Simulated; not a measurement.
# CaSe: what the settings do to the optical spectrum

Settings are changed, step by step, from a base run on CaSe. The cell comes from an older database entry, whose edges can differ from later determinations, mostly by under a per cent.

Main program and level: unnamed code; DFT, PBE, plane-wave PAW, default files, scalar-relativistic, independent-particle optical response without local fields.

The database entry behind the starting cell differs from later determinations by our own check (0.1 to 0.3 % short, probably kX units), so it need not match the best structure at ambient conditions.

In doubt: masses and optical values from hybrid runs of this build are listed as unsure, which bears on optical spectra.

### Step 1. Set-up

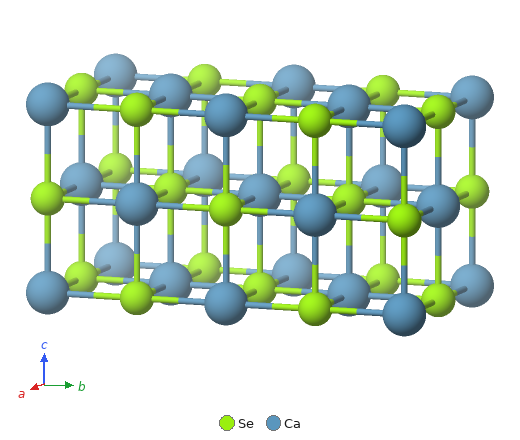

The cell as given, slightly off an axis (selenium green, calcium blue). 1×2×1 cells are drawn. This picture shows the conventional cell, with its axes. Some periodic images of atoms are drawn too.

### Step 2. Spectrum

With the density converged, the vertical transitions are summed over the zone.

input.yaml reads:

```yaml
crystal:
  lattice:
    - [0.0, 2.956, 2.956]
    - [2.956, 0.0, 2.956]
    - [2.956, 2.956, 0.0]
  atoms:
    - { symbol: Se, position: [0.5, 0.5, 0.5] }
    - { symbol: Ca, position: [0.0, 0.0, 0.0] }
kpoints:
  mp_grid: { grid: [7, 7, 7] }
scf:
  occupations: { method: fixed }
hamiltonian:
  xc: pbe
  pseudopotentials: { kind: paw }
output:
  optics:
    e_range: [0, 20]
    de: 0.05
    sigma: 0.15
    nscf_kmesh: { grid: [8, 8, 8] }
    bands: { spectra_wanted_up_to: 20 }
```

Run with:

```
$ dft run input.yaml --threads 4 --pin off --max-ram 8192MiB --backend cpu --events-out ev --progress --plain --runs-dir out
```

Numbers of over 12 decimals in the logs are rounded to 6 here.

Log:

```text
[...]
Crystal: 2 atoms, lattice volume = 51.659 Å³
Basis set: ecut = 420 eV, 965 PW (Γ)
Bands: 17, of which v1, the nominal top of the filled ones, is band 13 counted from 1 (12 counted from 0)
[...]
Space group: Fm-3m (ITA 225), of the structure as read, at distance tolerance 3.7e-5 Å
k-points: 20 of 343
[...]
preconditioner: auto → none  [insulator: Δε(μ)=2.082 eV  Ē_g=8.905 eV  n_scr=14 (ndim 8)  ℏωp=14.6 eV  f_vac=0.000  ε∞_Penn≈3.7]
[...]
SCF 1 converged in 9 iterations: F = -7289.998495 eV  dr2 = 9.12e-13
[...]
SCF converged after 9 iterations
Free energy (F): -7289.998495 eV
[...]
Fermi energy:    7.096024 eV
[...]
(head of the table of spectra)
# eps_inf(xx yy zz) = 6.143392 6.143392 6.143392
# eps_inf_bands = all
# eps_inf_summed_bands(xx yy zz) = 6.121292 6.121292 6.121292
# eps_inf_completed(xx yy zz) = 6.143392 6.143392 6.143392
# k_sum = mesh_cells
# eps2_relative_error = 0.0013
# eps_inf_relative_error = 0.0038
# f_sum_n_eff(xx yy zz) = 13.542141 13.542141 13.542141 of n_electrons = 26.000000
# f_sum_n_eff_momentum_only(xx yy zz) = 12.430077 12.430077 12.430077
# n_bands = 40
# n_bands_set_by = photon_energy
# valid_up_to_ev = 27.416631
# evaluated_top_ev = 79.900000
# all_electron_strengths = true
# band_completion = completed
# lanczos_steps = 5
# wanted_up_to_ev = 20.000000
# change_inside_cells = 0.0001 (estimated)
```

Elapsed: 2.4 s, on 4 threads of AMD EPYC 9R45 (Zen 5), shared host; peak memory 0.73 GiB.

Read-outs, printed or worked out from the files:

| Property | Result |
| --- | --- |
| electronic dielectric constant ε∞, mean over x, y and z (by symmetry where fewer were run) | 6.143 |
| absorption onset, first axis (α over 10⁴ cm⁻¹, or the direct gap if that lies higher) | 2.964 eV |
| main peak of Im epsilon, first axis | 5.658 eV |
| centre of weight of the strongest loss peak in the window | 15.46 eV |
| photocurrent from vertical transitions in a film 500 nm thick on a perfect mirror (two passes), AM1.5G, no front reflection, all carriers collected | 2.063 mA/cm² |
| least direct gap on the mesh | 2.964 eV |
| bands summed | 40 |
| spectra valid up to | 27.42 eV |
| program's estimate of the k-sum error in Im epsilon | 0.13 % |
| electrons in the f-sum | 13.54 |

Im ε, any direction against photon energy; read off at these points:

```csv
photon energy (eV),"Im ε, any direction"
2.0,0
4.0,7.28
5.6,9.13
6.0,8.15
8.0,3.29
10.0,1.69
11.4,2.49
12.0,1.04
14.0,0.742
16.0,0.370
18.0,0.300
20.0,0.113
```

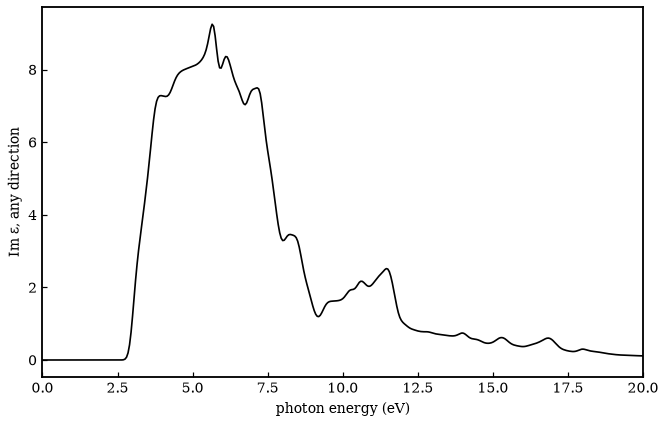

Im ε, any direction, plotted against photon energy.

### Step 3. Base functional on a coarse mesh, 7×7×7

To tell the functional's effect from that of the sum over k, the base functional is repeated as a sum at the points of a coarse mesh.

input.yaml, the sections that differ from step 2:

```yaml
kpoints:
  mp_grid: { grid: [5, 5, 5] }
scf:
  occupations: { method: fixed }
  n_extra_bands: 12
output:
  optics:
    e_range: [0, 12]
    de: 0.05
    sigma: 0.2
    nscf_kmesh: { grid: [7, 7, 7] }
    kdotp_interpolation: "off"
    bands: scf
# crystal, hamiltonian: as in step 2
```

Log:

```text
[...]
Crystal: 2 atoms, lattice volume = 51.659 Å³
Basis set: ecut = 420 eV, 965 PW (Γ)
Bands: 25, of which v1, the nominal top of the filled ones, is band 13 counted from 1 (12 counted from 0)
[...]
k-points: 10 of 125
[...]
SCF 1 converged in 10 iterations: F = -7289.995060 eV  dr2 = 3.06e-14
[...]
SCF converged after 10 iterations
Free energy (F): -7289.995060 eV
[...]
Fermi energy:    7.099122 eV
[...]
(head of the table of spectra)
# eps_inf(xx yy zz) = 6.142520 6.142520 6.142520
# eps_inf_bands = summed_by_request
# eps_inf_summed_bands(xx yy zz) = 6.142520 6.142520 6.142520
# k_sum = mesh_points (output.optics.kdotp_interpolation: off)
# eps_inf_relative_error = 0.0172
# f_sum_n_eff(xx yy zz) = 12.462213 12.462213 12.462213 of n_electrons = 26.000000
# f_sum_n_eff_momentum_only(xx yy zz) = 11.745993 11.745993 11.745993
# n_bands = 25
# valid_up_to_ev = 13.218465
# evaluated_top_ev = 63.450000
# all_electron_strengths = true
```

It took 0.68 s on 4 threads; peak memory 0.38 GiB; 1.8 s of CPU time.

This step gave:

| Quantity | Value |
| --- | --- |
| least direct gap on the mesh | 2.998 eV |
| bands summed | 25 |
| spectra valid up to | 13.22 eV |
| electrons in the f-sum | 12.46 |

The sum runs over mesh points 0.26 Å⁻¹ apart with no interpolation, so peaks are partly noise of the mesh and static values carry its error.

The runs together. Im ε against photon energy; read off at these points:

| photon energy (eV) | base run | base functional on a coarse mesh, 7×7×7 |
| --- | --- | --- |
| 2.0 | 0 | 0 |
| 3.0 | 1.21 | 2.50 |
| 4.0 | 7.28 | 7.13 |
| 5.0 | 8.09 | 6.29 |
| 5.4 | 8.42 | 14.0 |
| 5.6 | 9.13 | 7.78 |
| 6.0 | 8.15 | 8.16 |
| 6.6 | 7.28 | 9.58 |
| 7.0 | 7.45 | 6.98 |
| 8.0 | 3.29 | 5.74 |
| 9.0 | 1.49 | 1.74 |
| 10.0 | 1.69 | 1.49 |
| 11.0 | 2.10 | 1.80 |
| 11.4 | 2.49 | 2.21 |
| 12.0 | 1.04 | 1.48 |
| 13.0 | 0.740 | - |
| 14.0 | 0.742 | - |
| 15.0 | 0.492 | - |
| 16.0 | 0.370 | - |
| 17.0 | 0.536 | - |
| 18.0 | 0.300 | - |
| 19.0 | 0.156 | - |
| 20.0 | 0.113 | - |

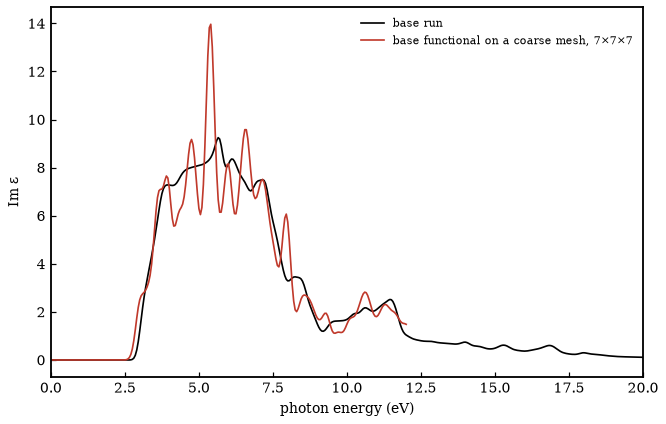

Im ε against photon energy.

ε∞ stays at 6.14 and the least direct gap goes from 2.96 to 3.00 eV, in 28 % of the base run's time. The lines are 0.2 eV wide here and 0.15 eV there, which moves peaks by itself. This run lacks the estimate for the higher bands; the summed bands alone gave 6.12 in the other.

### Step 4. Hybrid HSE06

With a share of exact exchange the empty bands move up; the electron-hole attraction is still left out at this level.

This step: DFT, HSE06, plane-wave PAW, default files, scalar-relativistic, independent-particle optical response without local fields.

Changes to input.yaml since step 3:

```diff
@@ -14,3 +14,3 @@
 hamiltonian:
-  xc: pbe
+  xc: hse06
   pseudopotentials: { kind: paw }
@@ -22,3 +22,2 @@
     nscf_kmesh: { grid: [7, 7, 7] }
-    kdotp_interpolation: "off"
     bands: scf
```

Log:

```text
[...]
Crystal: 2 atoms, lattice volume = 51.659 Å³
Basis set: ecut = 420 eV, 965 PW (Γ)
Bands: 25, of which v1, the nominal top of the filled ones, is band 13 counted from 1 (12 counted from 0)
[...]
k-points: 10 of 125
[...]
SCF 3 converged in 7 iterations: F = -7292.540327 eV  dr2 = 8.83e-13
[...]
SCF 4 converged in 3 iterations: F = -7292.540327 eV  dr2 = 2.87e-12
[...]
Free energy (F): -7292.540327 eV
[...]
Fermi energy:    6.536227 eV
[...]
(head of the table of spectra)
# eps_inf(xx yy zz) = 4.898678 4.898678 4.898678
# eps_inf_bands = summed_by_request
# eps_inf_summed_bands(xx yy zz) = 4.898678 4.898678 4.898678
# k_sum = mesh_points (a hybrid's exchange is known at the k-points alone)
# f_sum_n_eff(xx yy zz) = 13.924429 13.924429 13.924429 of n_electrons = 26.000000
# f_sum_n_eff_momentum_only(xx yy zz) = 10.440117 10.440117 10.440117
# n_bands = 25
# valid_up_to_ev = 10.168377
# loss_band_truncation_warned_of = loss_summed_bands_xx loss_summed_bands_yy loss_summed_bands_zz
# evaluated_top_ev = 68.500000
# all_electron_strengths = true
```

Elapsed: 1.9 min, on 4 threads; peak memory 1.2 GiB.

This step gave:

| Property | Result |
| --- | --- |
| electronic dielectric constant ε∞, mean over x, y and z (by symmetry where fewer were run) | 4.899 |
| least direct gap on the mesh | 4.053 eV |
| spectra valid up to | 10.17 eV |
| electrons in the f-sum | 13.92 |

The sum runs over mesh points 0.26 Å⁻¹ apart with no interpolation, so peaks are partly noise of the mesh and static values carry its error.

The runs together. Table of Im ε by photon energy; read off at these points:

| photon energy (eV) | yardstick | hybrid HSE06 |
| --- | --- | --- |
| 2.00 | 0 | 0 |
| 2.50 | 0.00429 | 0 |
| 3.00 | 2.50 | 0 |
| 3.50 | 5.42 | 7.9e-4 |
| 3.90 | 7.65 | 0.944 |
| 4.00 | 7.13 | 1.69 |
| 4.50 | 6.78 | 2.74 |
| 4.75 | 9.17 | 5.73 |
| 5.00 | 6.29 | 6.88 |
| 5.40 | 14.0 | 4.22 |
| 5.50 | 11.4 | 5.35 |
| 6.00 | 8.16 | 7.79 |
| 6.50 | 9.21 | 10.8 |
| 6.60 | 9.58 | 11.9 |
| 7.00 | 6.98 | 6.07 |
| 7.50 | 4.94 | 5.59 |
| 8.00 | 5.74 | 10.5 |
| 8.50 | 2.66 | 4.95 |
| 9.00 | 1.74 | 5.48 |
| 9.50 | 1.22 | 2.76 |
| 10.00 | 1.49 | 2.73 |
| 10.50 | 2.61 | - |
| 11.00 | 1.80 | - |
| 11.50 | 2.07 | - |
| 12.00 | 1.48 | - |

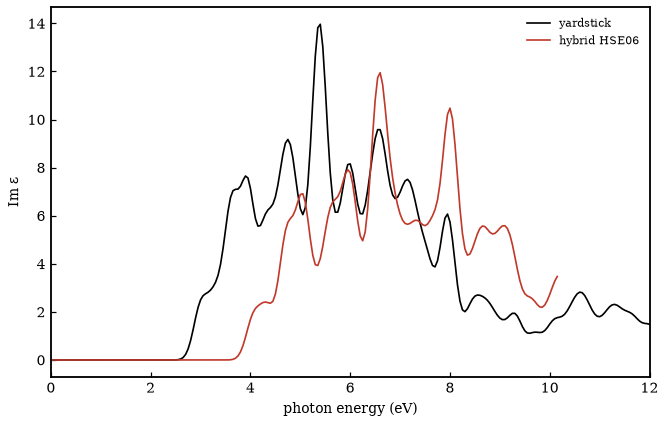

Im ε against photon energy.

Against “base functional on a coarse mesh, 7×7×7”: ε∞ goes from 6.14 to 4.90 and the least direct gap goes from 3.00 to 4.05 eV, at 168 times that run's time.

### Step 5. Functional LDA

Another local or semilocal functional on the same cell shows how much of the result is the choice of functional.

This step: DFT, LDA, plane-wave PAW, default files, scalar-relativistic, independent-particle optical response without local fields.

input.yaml reads:

```yaml
crystal:
  lattice:
    - [0.0, 2.956, 2.956]
    - [2.956, 0.0, 2.956]
    - [2.956, 2.956, 0.0]
  atoms:
    - { symbol: Se, position: [0.5, 0.5, 0.5] }
    - { symbol: Ca, position: [0.0, 0.0, 0.0] }
kpoints:
  mp_grid: { grid: [7, 7, 7] }
scf:
  occupations: { method: fixed }
hamiltonian:
  xc: lda
  pseudopotentials: { kind: paw }
output:
  optics:
    e_range: [0, 20]
    de: 0.05
    sigma: 0.15
    nscf_kmesh: { grid: [8, 8, 8] }
    bands: { spectra_wanted_up_to: 20 }
```

Log:

```text
[...]
Crystal: 2 atoms, lattice volume = 51.659 Å³
Basis set: ecut = 420 eV, 965 PW (Γ)
Bands: 17, of which v1, the nominal top of the filled ones, is band 13 counted from 1 (12 counted from 0)
[...]
k-points: 20 of 343
[...]
SCF 1 converged in 8 iterations: F = -7160.059720 eV  dr2 = 1.53e-12
[...]
SCF converged after 8 iterations
Free energy (F): -7160.059720 eV
[...]
Fermi energy:    6.827597 eV
[...]
(head of the table of spectra)
# eps_inf(xx yy zz) = 6.452658 6.452658 6.452658
# eps_inf_bands = all
# eps_inf_summed_bands(xx yy zz) = 6.430316 6.430316 6.430316
# eps_inf_completed(xx yy zz) = 6.452658 6.452658 6.452658
# k_sum = mesh_cells
# eps2_relative_error = 0.0013
# eps_inf_relative_error = 0.0038
# f_sum_n_eff(xx yy zz) = 13.514904 13.514904 13.514904 of n_electrons = 26.000000
# f_sum_n_eff_momentum_only(xx yy zz) = 12.457880 12.457880 12.457880
# n_bands = 40
# n_bands_set_by = photon_energy
# valid_up_to_ev = 27.305363
# evaluated_top_ev = 79.950000
# all_electron_strengths = true
# band_completion = completed
# lanczos_steps = 5
# wanted_up_to_ev = 20.000000
# change_inside_cells = 0.0001 (estimated)
```

The job ended after 2.4 s (4 threads; peak memory 0.72 GiB).

Numbers from this step:

* electronic dielectric constant ε∞, mean over x, y and z (by symmetry where fewer were run): 6.453
* absorption onset, first axis (α over 10⁴ cm⁻¹, or the direct gap if that lies higher): 2.819 eV
* main peak of Im epsilon, first axis: 5.539 eV
* centre of weight of the strongest loss peak in the window: 15.25 eV
* photocurrent from vertical transitions in a film 500 nm thick on a perfect mirror (two passes), AM1.5G, no front reflection, all carriers collected: 2.959 mA/cm²
* least direct gap on the mesh: 2.819 eV
* bands summed: 40
* spectra valid up to: 27.31 eV
* electrons in the f-sum: 13.51

The runs together. Im ε against photon energy; read off at these points:

```
photon energy (eV)  base run  functional LDA
               2.0         0               0
               4.0      7.28            7.60
               5.6      9.13            9.32
               6.0      8.15            8.60
               8.0      3.29            3.31
              10.0      1.69            1.72
              11.4      2.49            2.41
              12.0      1.04           0.926
              14.0     0.742           0.744
              16.0     0.370           0.376
              18.0     0.300           0.305
              20.0     0.113           0.114
```

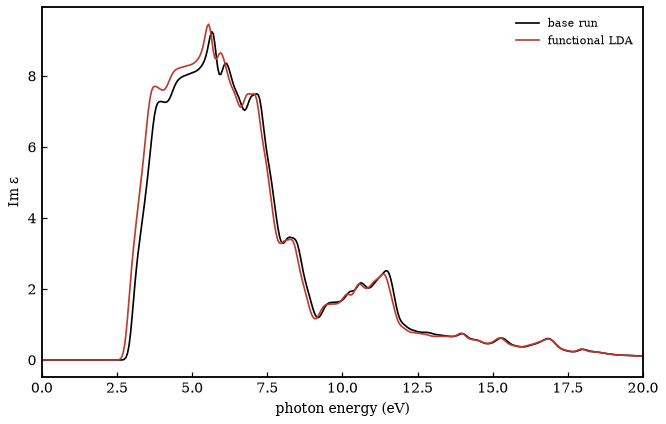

Im ε against photon energy.

ε∞ goes from 6.14 to 6.45, the least direct gap goes from 2.96 to 2.82 eV, the onset goes from 2.96 to 2.82 eV and the main peak goes from 5.66 to 5.54 eV, at about the same cost.

### Step 6. Functional r2SCAN

r2SCAN is a meta-GGA; through the kinetic-energy density it tends to open gaps somewhat over a GGA.

This step: DFT, r2SCAN, plane-wave PAW, default files, scalar-relativistic, independent-particle optical response without local fields.

Changes to input.yaml since step 5:

```diff
@@ -13,3 +13,3 @@
 hamiltonian:
-  xc: lda
+  xc: r2scan
   pseudopotentials: { kind: paw }
```

Log:

```text
[...]
Crystal: 2 atoms, lattice volume = 51.659 Å³
Basis set: ecut = 500 eV, 1363 PW (Γ), exchange–correlation on 128×128×128 points (64 copies of the dense FFT grid, shifted against one another)
Bands: 17, of which v1, the nominal top of the filled ones, is band 13 counted from 1 (12 counted from 0)
[...]
k-points: 20 of 343
[...]
SCF 1 converged in 8 iterations: F = -7304.447856 eV  dr2 = 3.80e-12
[...]
SCF converged after 8 iterations
Free energy (F): -7304.447856 eV
[...]
Fermi energy:    6.833910 eV
[...]
(head of the table of spectra)
# eps_inf(xx yy zz) = 5.337404 5.337404 5.337404
# eps_inf_bands = all
# eps_inf_summed_bands(xx yy zz) = 5.316049 5.316049 5.316049
# eps_inf_completed(xx yy zz) = 5.337404 5.337404 5.337404
# k_sum = mesh_cells
# eps2_relative_error = 0.0015
# eps_inf_relative_error = 0.0038
# f_sum_n_eff(xx yy zz) = 14.212175 14.212175 14.212175 of n_electrons = 26.000000
# f_sum_n_eff_momentum_only(xx yy zz) = 11.839094 11.839094 11.839094
# n_bands = 40
# n_bands_set_by = photon_energy
# valid_up_to_ev = 28.953590
# evaluated_top_ev = 82.350000
# all_electron_strengths = true
# band_completion = completed
# lanczos_steps = 6
# wanted_up_to_ev = 20.000000
# change_inside_cells = 0.0001 (estimated)
```

Wall time 3.6 s (4 threads); peak memory 0.87 GiB.

This step gave:

```
electronic dielectric constant ε∞, mean over x, y and z (by symmetry where fewer were run)                                                          : 5.337
absorption onset, first axis (α over 10⁴ cm⁻¹, or the direct gap if that lies higher)                                                               : 3.442 eV
main peak of Im epsilon, first axis                                                                                                                 : 6.241 eV
centre of weight of the strongest loss peak in the window                                                                                           : 16.24 eV
photocurrent from vertical transitions in a film 500 nm thick on a perfect mirror (two passes), AM1.5G, no front reflection, all carriers collected : 0.5298 mA/cm²
least direct gap on the mesh                                                                                                                        : 3.442 eV
spectra valid up to                                                                                                                                 : 28.95 eV
program's estimate of the k-sum error in Im epsilon                                                                                                 : 0.15 %
electrons in the f-sum                                                                                                                              : 14.21
```

(Continued in part 2 of 2.)

[Logs are printed without paths, hosts, clocks, repeated set-up lines and the standing remarks that a program may print on its own settings, such as how far it seeks lower states.]

[Hosts, paths, dates, database ids (printed as entryN), source tags and the programs' standing remarks are cut or masked in the printed files.]
